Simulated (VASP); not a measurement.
# The band structure of CdS by LDA, PBE and r²SCAN

Greenockite (CdS) (space group P6₃mc, No. 186), with a = 4.137 Å and c = 6.714 Å. The same cell and path were run with LDA, PBE and r²SCAN in VASP. Each set has its zero at its own valence-band top.

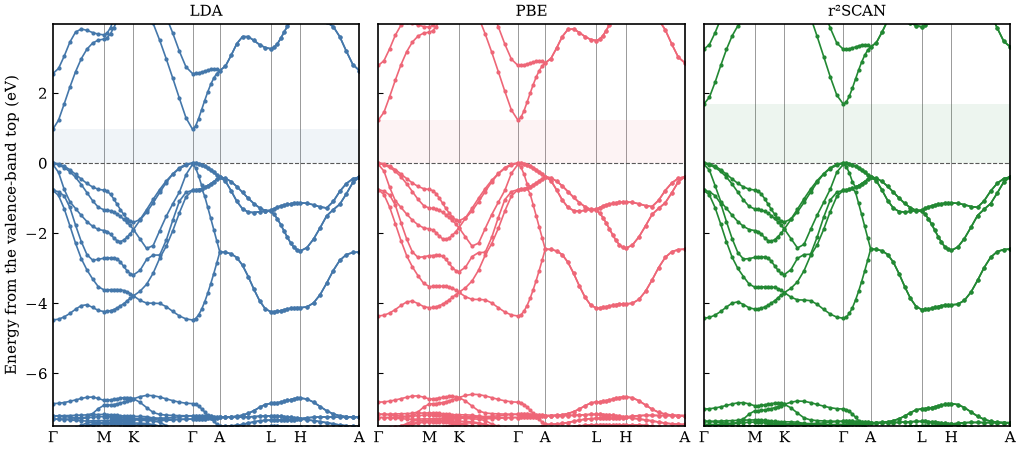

| functional | gap on the path (eV) | smallest vertical gap (eV) | valence top | conduction bottom |
| --- | --- | --- | --- | --- |
| LDA | 0.96 | 0.96 | Γ | Γ |
| PBE | 1.22 | 1.22 | Γ | Γ |
| r²SCAN | 1.68 | 1.68 | Γ | Γ |

r²SCAN gives the widest gap on this path, 1.68 eV, and LDA the narrowest, 0.96 eV: 0.72 eV apart. Both band edges stay at the same points. The run leaves out spin–orbit coupling, which splits some of these bands by up to a few tenths of an eV.

Values given without a source come from calculations.

Wall times of the underlying runs (VASP, SCF and bands, CdS, 4 atoms, k-mesh 6×6×4, cutoff 350 eV), all on 8 MPI ranks of AMD EPYC 9R45 (Zen 5), shared host:

| level | wall time |
| --- | --- |
| LDA | 14 s |
| PBE | 15 s |
| r2SCAN | 53 s |
